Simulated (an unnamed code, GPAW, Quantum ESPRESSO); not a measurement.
# Monolayer SrPb2N2: surface electronic structure, part 5 of 7

Aim: the bands that angle-resolved photoemission would see on monolayer SrPb2N2, and the vacuum level. Spin–orbit coupling is left out of the bands unless a step names it.

unnamed code, Quantum ESPRESSO 7.5 and GPAW 26.7.0; DFT, LDA, plane-wave PAW, default files, scalar-relativistic (the session's first sound run).

So far. Step 2 (The crystal that the slab is cut from): At this lattice the functional leaves a pressure of -4.4 GPa, which narrows the bands against the functional's own equilibrium. Step 4 (Layer-resolved bands, DOS and potential): The largest force component on a free atom is 0.123 eV/Å. The relaxation held a dispersion term that this run leaves out, so the two needn't agree; the term doesn't enter the levels.

**7. Projected DOS and spectra**

Level of this step: DFT, LDA, plane waves, ultrasoft GBRV pseudopotentials, scalar-relativistic (Quantum ESPRESSO).

projwfc.x splits the states by atom and shell, which the spectra need, since each shell has its own cross section.

The input, projwfc.in:

```
&projwfc
  prefix = 'pes'
  outdir = './tmp'
  filpdos = 'pes'
  ngauss = 0
  degauss = 0.00882
  DeltaE = 0.05
  Emin = -27.0
  Emax = 15.0
/
```

Launch:

```console
> OMP_NUM_THREADS=1 mpirun -n 4 projwfc.x -in projwfc.in > projwfc.out
```

Output:

```text
[banner, memory and clock lines left out]
Program PROJWFC v.7.5 starts

          URL

     ./tmp/pes.save/

     IMPORTANT: XC functional enforced from input :
     Exchange-correlation= PZ
                           (   1   1   0   0   0   0   0)
     Any further DFT definition will be discarded
     Please, verify this is what you really want

     Check: negative core charge=   -0.000006

     negative rho (up, down):  1.032E-01 0.000E+00

     Gaussian broadening (read from input): ngauss,degauss=   0    0.008820

     Calling projwave ....
     one sub-group per band group will be used

     linear algebra parallelized on   4 procs

  Problem Sizes
  natomwfc =           39
  nx       =           20
  nbnd     =           32
  nkstot   =           19
  npwx     =         1598
  nkb      =           70

     Atomic states used for projection
     (read from pseudopotential files):

     state #   1: atom   1 (Pb ), wfc  1 (l=2 m= 1)
     state #   2: atom   1 (Pb ), wfc  1 (l=2 m= 2)
     state #   3: atom   1 (Pb ), wfc  1 (l=2 m= 3)
     state #   4: atom   1 (Pb ), wfc  1 (l=2 m= 4)
     state #   5: atom   1 (Pb ), wfc  1 (l=2 m= 5)
     state #   6: atom   1 (Pb ), wfc  2 (l=0 m= 1)
     state #   7: atom   1 (Pb ), wfc  3 (l=1 m= 1)
     state #   8: atom   1 (Pb ), wfc  3 (l=1 m= 2)
     state #   9: atom   1 (Pb ), wfc  3 (l=1 m= 3)
     state #  10: atom   2 (N  ), wfc  1 (l=0 m= 1)
     state #  11: atom   2 (N  ), wfc  2 (l=1 m= 1)
     state #  12: atom   2 (N  ), wfc  2 (l=1 m= 2)
     state #  13: atom   2 (N  ), wfc  2 (l=1 m= 3)
     state #  14: atom   3 (Sr ), wfc  1 (l=0 m= 1)
     state #  15: atom   3 (Sr ), wfc  2 (l=1 m= 1)
     state #  16: atom   3 (Sr ), wfc  2 (l=1 m= 2)
     state #  17: atom   3 (Sr ), wfc  2 (l=1 m= 3)
     state #  18: atom   3 (Sr ), wfc  3 (l=2 m= 1)
     state #  19: atom   3 (Sr ), wfc  3 (l=2 m= 2)
     state #  20: atom   3 (Sr ), wfc  3 (l=2 m= 3)
     state #  21: atom   3 (Sr ), wfc  3 (l=2 m= 4)
     state #  22: atom   3 (Sr ), wfc  3 (l=2 m= 5)
     state #  23: atom   3 (Sr ), wfc  4 (l=0 m= 1)
     state #  24: atom   3 (Sr ), wfc  5 (l=1 m= 1)
     state #  25: atom   3 (Sr ), wfc  5 (l=1 m= 2)
     state #  26: atom   3 (Sr ), wfc  5 (l=1 m= 3)
     state #  27: atom   4 (N  ), wfc  1 (l=0 m= 1)
     state #  28: atom   4 (N  ), wfc  2 (l=1 m= 1)
     state #  29: atom   4 (N  ), wfc  2 (l=1 m= 2)
     state #  30: atom   4 (N  ), wfc  2 (l=1 m= 3)
     state #  31: atom   5 (Pb ), wfc  1 (l=2 m= 1)
     state #  32: atom   5 (Pb ), wfc  1 (l=2 m= 2)
     state #  33: atom   5 (Pb ), wfc  1 (l=2 m= 3)
     state #  34: atom   5 (Pb ), wfc  1 (l=2 m= 4)
     state #  35: atom   5 (Pb ), wfc  1 (l=2 m= 5)
     state #  36: atom   5 (Pb ), wfc  2 (l=0 m= 1)
     state #  37: atom   5 (Pb ), wfc  3 (l=1 m= 1)
     state #  38: atom   5 (Pb ), wfc  3 (l=1 m= 2)
     state #  39: atom   5 (Pb ), wfc  3 (l=1 m= 3)

 k =   0.0000000000  0.0000000000  0.0000000000
==== e(   1) =   -31.26435 eV ====
     psi = 0.894*[#  14]+0.043*[#  18]+0.036*[#  23]+0.008*[#   7]+0.008*[#  37]
          +0.003*[#  11]+0.003*[#  28]
    |psi|^2 = 1.000
==== e(   2) =   -14.50733 eV ====
     psi = 0.629*[#  15]+0.145*[#  24]+0.077*[#  10]+0.077*[#  27]+0.021*[#   7]
          +0.021*[#  37]+0.014*[#   6]+0.014*[#  36]
    |psi|^2 = 1.000
==== e(   3) =   -14.10861 eV ====
     psi = 0.484*[#   1]+0.484*[#  31]+0.005*[#   6]+0.005*[#  36]+0.004*[#  10]
          +0.004*[#  27]+0.004*[#  18]+0.003*[#  11]+0.003*[#  28]+0.002*[#  23]

    |psi|^2 = 1.000
==== e(   4) =   -14.10725 eV ====
     psi = 0.488*[#   1]+0.488*[#  31]+0.006*[#  24]+0.004*[#  11]+0.004*[#  28]
          +0.003*[#  15]+0.003*[#   6]+0.003*[#  36]+0.001*[#  10]+0.001*[#  27]

    |psi|^2 = 1.000
==== e(   5) =   -14.10188 eV ====
     psi = 0.245*[#   4]+0.245*[#   5]+0.245*[#  34]+0.245*[#  35]+0.002*[#   2]
          +0.002*[#   3]+0.002*[#  32]+0.002*[#  33]+0.002*[#  12]+0.002*[#  13]
          +0.002*[#  29]+0.002*[#  30]+0.001*[#  16]+0.001*[#  17]
    |psi|^2 = 1.000
==== e(   6) =   -14.10188 eV ====
     psi = 0.245*[#   4]+0.245*[#   5]+0.245*[#  34]+0.245*[#  35]+0.002*[#   2]
          +0.002*[#   3]+0.002*[#  32]+0.002*[#  33]+0.002*[#  12]+0.002*[#  13]
          +0.002*[#  29]+0.002*[#  30]+0.001*[#  16]+0.001*[#  17]
    |psi|^2 = 1.000
==== e(   7) =   -14.09932 eV ====
     psi = 0.245*[#   4]+0.245*[#   5]+0.245*[#  34]+0.245*[#  35]+0.003*[#   2]
          +0.003*[#   3]+0.003*[#  32]+0.003*[#  33]+0.002*[#  12]+0.002*[#  13]
          +0.002*[#  29]+0.002*[#  30]
    |psi|^2 = 1.000
==== e(   8) =   -14.09932 eV ====
     psi = 0.245*[#   4]+0.245*[#   5]+0.245*[#  34]+0.245*[#  35]+0.003*[#   2]
          +0.003*[#   3]+0.003*[#  32]+0.003*[#  33]+0.002*[#  12]+0.002*[#  13]
          +0.002*[#  29]+0.002*[#  30]
    |psi|^2 = 1.000
==== e(   9) =   -13.88044 eV ====
     psi = 0.246*[#   2]+0.246*[#   3]+0.246*[#  32]+0.246*[#  33]+0.002*[#   4]
          +0.002*[#   5]+0.002*[#  34]+0.002*[#  35]+0.002*[#  16]+0.002*[#  17]

    |psi|^2 = 1.000
==== e(  10) =   -13.88044 eV ====
     psi = 0.246*[#   2]+0.246*[#   3]+0.246*[#  32]+0.246*[#  33]+0.002*[#   4]
          +0.002*[#   5]+0.002*[#  34]+0.002*[#  35]+0.002*[#  16]+0.002*[#  17]

    |psi|^2 = 1.000
==== e(  11) =   -13.87805 eV ====
     psi = 0.246*[#   2]+0.246*[#   3]+0.246*[#  32]+0.246*[#  33]+0.003*[#   4]
          +0.003*[#   5]+0.003*[#  34]+0.003*[#  35]
    |psi|^2 = 1.000
==== e(  12) =   -13.87805 eV ====
     psi = 0.246*[#   2]+0.246*[#   3]+0.246*[#  32]+0.246*[#  33]+0.003*[#   4]
          +0.003*[#   5]+0.003*[#  34]+0.003*[#  35]
    |psi|^2 = 1.000
==== e(  13) =   -12.89807 eV ====
     psi = 0.482*[#  16]+0.482*[#  17]+0.012*[#  25]+0.012*[#  26]+0.001*[#  12]
          +0.001*[#  13]+0.001*[#  29]+0.001*[#  30]
    |psi|^2 = 1.000
==== e(  14) =   -12.89807 eV ====
     psi = 0.482*[#  16]+0.482*[#  17]+0.012*[#  25]+0.012*[#  26]+0.001*[#  12]
          +0.001*[#  13]+0.001*[#  29]+0.001*[#  30]
    |psi|^2 = 1.000
==== e(  15) =   -12.10025 eV ====
     psi = 0.254*[#  23]+0.231*[#  10]+0.231*[#  27]+0.088*[#   6]+0.088*[#  36]
          +0.019*[#   7]+0.019*[#  37]+0.018*[#  18]+0.017*[#  14]+0.011*[#   1]
          +0.011*[#  31]+0.006*[#  11]+0.006*[#  28]
    |psi|^2 = 0.999
==== e(  16) =   -10.76125 eV ====
     psi = 0.325*[#  15]+0.217*[#  24]+0.140*[#  10]+0.140*[#  27]+0.060*[#   6]
          +0.060*[#  36]+0.017*[#  11]+0.017*[#  28]+0.009*[#   1]+0.009*[#  31]
          +0.002*[#   7]+0.002*[#  37]
    |psi|^2 = 0.999
[...]
+0.058*[#   7]+0.058*[#  37]+0.053*[#  11]+0.053*[#  28]+0.018*[#  14]
          +0.003*[#   1]+0.003*[#  31]
[...]
+0.002*[#  18]
[...]
+0.011*[#  36]+0.005*[#  14]+0.002*[#  10]+0.002*[#  27]
[...]
+0.004*[#   6]+0.004*[#  36]+0.004*[#  10]+0.004*[#  27]
[...]
+0.002*[#  37]
[...]
+0.009*[#  29]+0.009*[#  30]
[...]
+0.009*[#  29]+0.009*[#  30]
[...]
k =   0.0000000000  0.0962250449  0.0000000000
[...]
+0.007*[#   7]+0.007*[#  37]+0.003*[#  11]+0.003*[#  28]
[...]
+0.001*[#  38]+0.001*[#  39]
[...]
+0.001*[#  13]+0.001*[#  29]+0.001*[#  30]
[...]
+0.001*[#  29]+0.001*[#  30]
[...]
+0.002*[#  29]+0.002*[#  30]+0.001*[#  16]+0.001*[#  17]
[...]
+0.002*[#  29]+0.002*[#  30]
[...]
+0.002*[#  28]+0.001*[#  16]+0.001*[#  17]
[...]
+0.001*[#  33]+0.001*[#  11]+0.001*[#  28]
[...]
+0.002*[#  10]+0.002*[#  27]+0.002*[#  23]
[...]
+0.004*[#   5]+0.004*[#  34]+0.004*[#  35]
[...]
+0.002*[#  34]+0.002*[#  35]+0.002*[#  10]+0.002*[#  27]
[...]
+0.002*[#  35]
[...]
+0.002*[#  13]+0.002*[#  29]+0.002*[#  30]
[...]
+0.002*[#   9]+0.002*[#  38]+0.002*[#  39]
[...]
+0.002*[#  31]+0.002*[#  16]+0.002*[#  17]
[...]
+0.001*[#   1]+0.001*[#  31]
[...]
+0.001*[#   9]+0.001*[#  38]+0.001*[#  39]
[...]
+0.001*[#  35]
[...]
+0.001*[#  21]+0.001*[#  22]+0.001*[#  34]+0.001*[#  35]
[...]
+0.003*[#  26]+0.003*[#  19]+0.003*[#  20]+0.001*[#  18]
[...]
+0.002*[#  38]+0.002*[#  39]
[...]
+0.001*[#  22]
[...]
+0.002*[#  19]+0.002*[#  20]
[...]
+0.011*[#  29]+0.011*[#  30]
[...]
k =   0.0000000000  0.1924500897  0.0000000000
[...]
+0.002*[#  23]
[...]
+0.003*[#  38]+0.003*[#  39]+0.002*[#  16]+0.002*[#  17]
[...]
+0.001*[#  26]+0.001*[#  37]
[...]
+0.001*[#  18]
[...]
+0.001*[#  11]+0.001*[#  18]+0.001*[#  28]+0.001*[#  36]
[...]
+0.002*[#  29]+0.002*[#  30]+0.002*[#  16]+0.002*[#  17]
[...]
+0.002*[#  35]
[...]
+0.001*[#  31]
[...]
+0.001*[#  32]+0.001*[#  33]+0.001*[#  34]+0.001*[#  35]
[...]
+0.003*[#  15]+0.002*[#  18]+0.001*[#  21]+0.001*[#  22]
[...]
+0.007*[#  37]+0.004*[#  14]+0.002*[#  10]+0.002*[#  27]
[...]
+0.003*[#   7]+0.003*[#  37]+0.003*[#  11]+0.003*[#  28]
[...]
k =   0.0000000000  0.2886751346  0.0000000000
[...]
+0.002*[#  28]
[...]
+0.001*[#  30]
[...]
+0.002*[#  14]
[...]
k =   0.0000000000  0.3849001794  0.0000000000
[...]
k =   0.0000000000  0.4811252243  0.0000000000
[...]
k =   0.0000000000 -0.5773502692  0.0000000000
[...]
k =   0.0833333333  0.1443375673  0.0000000000
[...]
k =   0.0833333333  0.2405626122  0.0000000000
[...]
+0.004*[#   8]+0.004*[#   9]+0.004*[#  38]+0.004*[#  39]
[...]
|psi|^
[... cut ...]
[...]
+0.002*[#  10]+0.002*[#  27]+0.001*[#  18]
[...]
+0.002*[#  23]+0.002*[#  18]+0.001*[#  14]
[...]
+0.002*[#  26]+0.001*[#  10]+0.001*[#  27]
[...]
+0.003*[#  21]+0.003*[#  22]+0.003*[#  18]
[...]
+0.004*[#  10]+0.004*[#  27]+0.004*[#  36]+0.002*[#  14]
[...]
k =   0.1666666667  0.2886751346  0.0000000000
[...]
+0.001*[#  25]+0.001*[#  26]
[...]
+0.002*[#  15]
[...]
+0.001*[#  18]
[...]
+0.001*[#  29]+0.001*[#  30]
[...]
+0.001*[#  12]+0.001*[#  13]+0.001*[#  29]+0.001*[#  30]
[...]
+0.005*[#  16]+0.005*[#  17]+0.002*[#  23]
[...]
+0.001*[#   8]+0.001*[#   9]+0.001*[#  38]+0.001*[#  39]
[...]
+0.001*[#  35]
[...]
+0.004*[#  17]
[...]
+0.001*[#  35]
[...]
+0.002*[#  36]+0.001*[#   1]+0.001*[#  31]
[...]
+0.001*[#   7]+0.001*[#  32]+0.001*[#  33]+0.001*[#  37]
[...]
+0.001*[#  32]+0.001*[#  33]
[...]
+0.003*[#  14]
[...]
+0.003*[#  17]+0.002*[#  15]+0.002*[#  25]+0.002*[#  26]
[...]
+0.001*[#  25]+0.001*[#  26]
[...]
+0.001*[#  24]
[...]
+0.008*[#  15]+0.002*[#  25]+0.002*[#  26]+0.001*[#  24]
[...]
psi = 0.157*[#   7]+0.157*[#  37]+0.056*[#  10]+0.056*[#  27]+0.046*[#  18]
[...]
+0.002*[#  17]+0.002*[#  36]
    |psi|^2 = 0.904
==== e(  29) =     6.38123 eV ====
     psi = 0.242*[#  21]+0.242*[#  22]+0.054*[#   7]+0.054*[#  37]+0.052*[#  19]
[...]
+0.002*[#  17]+0.001*[#  27]
    |psi|^2 = 0.821
==== e(  30) =     6.57121 eV ====
     psi = 0.401*[#  18]+0.053*[#   8]+0.053*[#   9]+0.053*[#  38]+0.053*[#  39]
[...]
+0.005*[#  36]+0.002*[#   7]+0.002*[#  37]
    |psi|^2 = 0.943
==== e(  31) =     7.62681 eV ====
     psi = 0.053*[#  18]+0.020*[#   8]+0.020*[#   9]+0.020*[#  38]+0.020*[#  39]
[...]
+0.001*[#  28]
    |psi|^2 = 0.191
==== e(  32) =     8.07625 eV ====
     psi = 0.116*[#   8]+0.116*[#   9]+0.116*[#  38]+0.116*[#  39]+0.100*[#  18]
[...]
+0.002*[#  10]+0.002*[#  27]
    |psi|^2 = 0.722

 k =   0.1666666667  0.3849001795  0.0000000000
==== e(   1) =   -31.13356 eV ====
     psi = 0.837*[#  14]+0.047*[#  25]+0.047*[#  26]+0.033*[#  23]+0.012*[#  21]
[...]
+0.001*[#  30]+0.001*[#  37]
    |psi|^2 = 1.000
==== e(   2) =   -14.56963 eV ====
     psi = 0.122*[#  16]+0.122*[#  17]+0.077*[#   2]+0.077*[#   3]+0.077*[#  32]
[...]
+0.057*[#  34]+0.057*[#  35]+0.023*[#  15]+0.014*[#  23]+0.010*[#  25]
          +0.010*[#  26]+0.005*[#  21]+0.005*[#  22]+0.004*[#   7]+0.004*[#  37]
          +0.004*[#   8]+0.004*[#   9]+0.004*[#  38]+0.004*[#  39]+0.002*[#  19]
          +0.002*[#  20]+0.002*[#   6]+0.002*[#  36]+0.002*[#  14]
    |psi|^2 = 1.000
==== e(   3) =   -14.46027 eV ====
     psi = 0.108*[#   2]+0.108*[#   3]+0.108*[#  32]+0.108*[#  33]+0.074*[#   4]
          +0.074*[#   5]+0.074*[#  34]+0.074*[#  35]+0.070*[#  15]+0.047*[#  10]
          +0.047*[#  27]+0.020*[#  16]+0.020*[#  17]+0.011*[#  19]+0.011*[#  20]
          +0.003*[#  21]+0.003*[#  22]+0.003*[#   8]+0.003*[#   9]+0.003*[#  38]
          +0.003*[#  39]+0.003*[#   1]+0.003*[#  31]+0.002*[#   7]+0.002*[#  37]
          +0.002*[#  23]+0.001*[#   6]+0.001*[#  36]+0.001*[#  11]+0.001*[#  24]
          +0.001*[#  25]+0.001*[#  26]+0.001*[#  28]
    |psi|^2 = 1.000
==== e(   4) =   -14.13582 eV ====
     psi = 0.153*[#   4]+0.153*[#   5]+0.153*[#  34]+0.153*[#  35]+0.086*[
```

Numbers from this step:

| Quantity | Value |
| --- | --- |
| gap from the DOS mesh | 1.731 eV |
| share of occupied states in no projected shell | 0.0019 of the occupied states in the window |

Simulated valence spectra by photon energy, shown to 13 eV, since a deeper line would dwarf them at some energies; the 100 % can be that line's tail at the edge; this run's widths, added to any smearing of the DOS itself: Gaussian 0.35 eV, Lorentzian 0.2 eV. Table of intensity by binding energy, zero at the valence-band maximum; values in % of the maximum within 13 eV:

```csv
binding energy (eV),21.2 eV,100 eV,1486.7 eV,2984.3 eV,9251.7 eV
-1,2.13,2.37,1.20,1.11,0.794
0,34.0,35.2,10.4,9.88,8.74
1,92.0,91.9,30.4,27.8,24.0
2,68.8,71.2,22.3,20.0,15.4
3,49.6,49.0,21.4,20.5,17.2
4,2.58,3.09,2.21,2.03,1.39
5,1.18,1.92,2.19,2.02,1.38
6,2.04,3.90,5.16,4.93,4.15
7,44.1,68.8,91.1,92.1,92.6
8,1.30,2.98,4.71,4.42,3.24
9,0.420,2.22,4.03,3.56,1.91
10,0.239,3.29,5.77,4.94,2.34
11,-,33.3,37.2,28.4,12.6
12,-,72.4,83.4,63.8,30.0
```

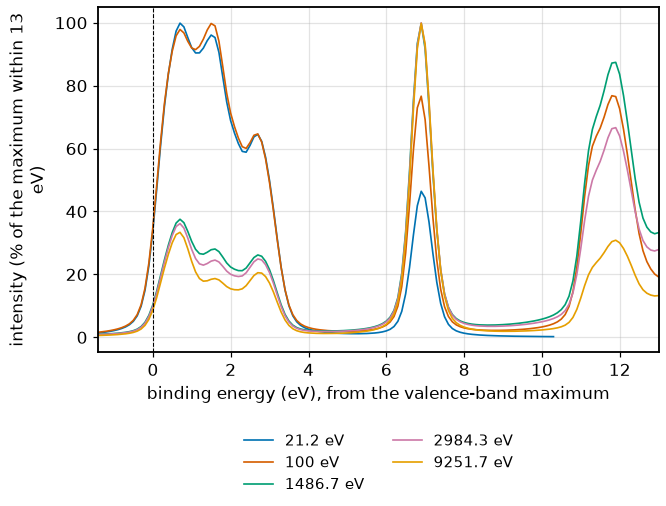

Intensity against binding energy.

Spectra as before, but with a recipe of its own (widths, and in some runs the light), which changes peak heights and what is resolved: Gaussian 0.35 eV, Lorentzian 0.2 eV plus 0 times the binding energy, unpolarised light, analyser at 45°, emission 30° from the normal, Fermi edge at 300 K; some photon energies differ too.

(Continued in part 6 of 7.)

[Logs are printed without paths, hosts, clocks, repeated set-up lines and the standing remarks that a program may print on its own settings, such as how far it seeks lower states.]

[Hosts, paths, dates, database ids (printed as entryN), source tags and the programs' standing remarks are cut or masked in the printed files.]

[Maps of the electrostatic potential energy from the unnamed code leave out the sawtooth potential of an applied field or a dipole correction, so their vacuum need not be flat; work functions include it.]
